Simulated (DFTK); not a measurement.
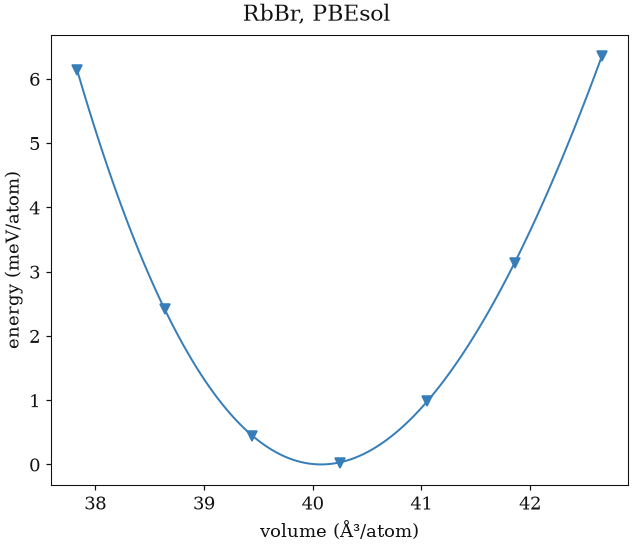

The figure shows the energy against volume for RbBr, space group Fm-3m (No. 225).

Cell as given: a = 4.847 Å, b = 4.847 Å, c = 4.847 Å, α = 60.00°, β = 60.00°, γ = 60.00°; 2 atoms.

Method: plane-wave DFT, no spin polarisation; energies at scaled volumes of the given cell, shape and fractions fixed, counted from the fit's minimum, third-order Birch-Murnaghan fit (DFTK 0.8.2). Level: PBEsol.

k mesh 7×7×7; occupations Fermi–Dirac; smearing width 0.05 eV; potentials dojo.nc.sr.pbesol.v0_4_1.standard; wave cutoff 789.1 eV.

> Give the fitted equation-of-state parameters.

A third-order Birch–Murnaghan fit gives V0 = 40.08 Å³/atom, B0 = 13.9 GPa and B′ = 5.2.

Run time: the PBEsol equation of state behind this (2 atoms in its input) took 8.9 min of wall time on one thread of Intel Xeon 6975P-C (Granite Rapids). Launch command: `julia --threads=1 run.jl`. The host was shared with other jobs.
